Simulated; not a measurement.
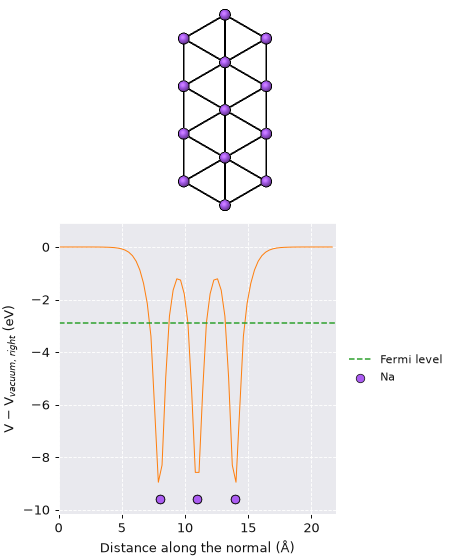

Plane-averaged electrostatic potential energy of an electron across the slab; circles at the bottom mark the heights of the atoms (positions after relaxation). The structure is drawn too.

The material is a (110) slab cut from Na (Im-3m), 12 atoms in the cell.

Computed with an electronic-structure code: DFT PBE, scalar-relativistic, plane waves, PAW, no spin polarisation, 3×3×1 k mesh, 420 eV cutoff, Gaussian smearing of 0.1 eV.

Q: What is the work function?

A: The work function is 2.91 eV, the same on both faces. The two vacuum levels agree, so the slab has no net dipole along its normal.

Q: How thick are slab and vacuum?

A: The outermost atoms are 5.9 Å apart, which leaves 16.0 Å of vacuum in a cell 21.9 Å high.

The PBE relaxation behind this (12 atoms in its input) took 8.2 s of wall time on 4 threads of AMD EPYC 7R13 (Zen 3), with a peak memory of 1.5 GiB. The host was shared, so the time is rough. The program was a development build.
